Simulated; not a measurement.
**TmAu: density, localisation and related maps**

```xyz
2
Lattice="3.5623 0.0000 0.0000 0.0000 3.5623 0.0000 0.0000 0.0000 3.5623" Properties=species:S:1:pos:R:3 pbc="T T T"
Au    0.0000    0.0000    0.0000
Tm    1.7811    1.7811    1.7811
```

Space group Pm-3m; computed pressure about 3 GPa in this cell; the SCF solution may not be the lowest one; no Hubbard U on the f states and no spin–orbit coupling; the program warned that a lower state may break the symmetry and an open shell was started evenly filled; spin-polarised.

All numbers below come from Kohn-Sham DFT of a periodic cell, PBE, built-in PAW.

The density is the valence pseudo-density of a PAW calculation; it isn't the true density close to the nuclei.

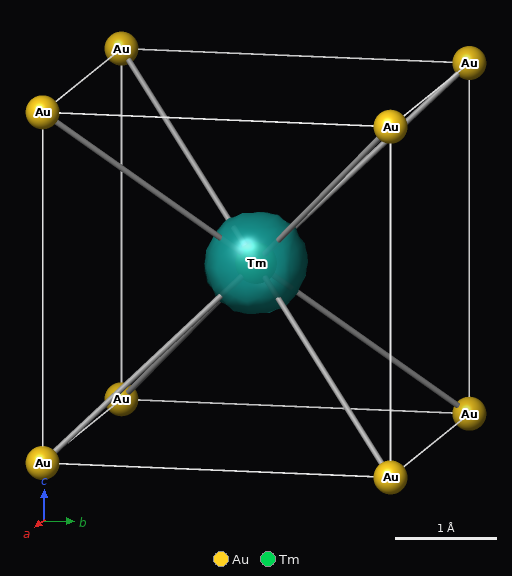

Figure 1. Isosurfaces of the magnetisation density (up minus down) at +0.6 (teal) and −0.6 e/Å³ (pink), seen slightly off an axis. Sticks mark near contacts.

Which atoms carry the moments, and with what signs?

The spin density sits on Tm: +1.4 μB in one cell of 2 atoms: parallel moments, as they must be, since the calculation's own cell holds one magnetic site. The cell of the calculation (2 atoms) carries 1.3 μB of net spin moment. Only one sign reaches the isovalue.

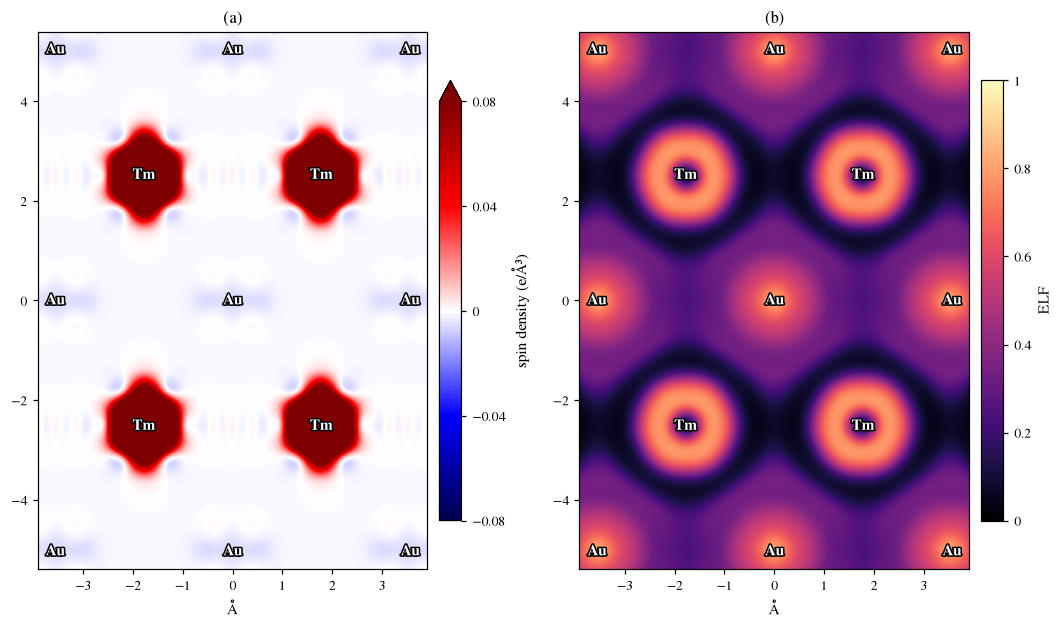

Figure 2. (a) spin density; (b) electron localisation function on the (101) plane of the conventional cell.

What do the fields say about this system?

The plane passes through Au and Tm nuclei. Tm–Au (3.09 Å): the ELF is about 0.20 at the midpoint; no localised pair shows between them. The features right at Au and Tm lie inside the PAW spheres, where the map follows smoothed inner orbitals and isn't to be read closely.

Run time: the PBE single point behind this (2 atoms in its input) took 26 s of wall time on 2 threads of Intel Xeon at 2.7 GHz, with a peak memory of 0.44 GiB. Command: `dft run input.yaml --threads 2 --pin off --max-ram 5120MiB --backend cpu --events-out ev --progress --plain --runs-dir out`. The host was shared with other jobs. The program was a development build.
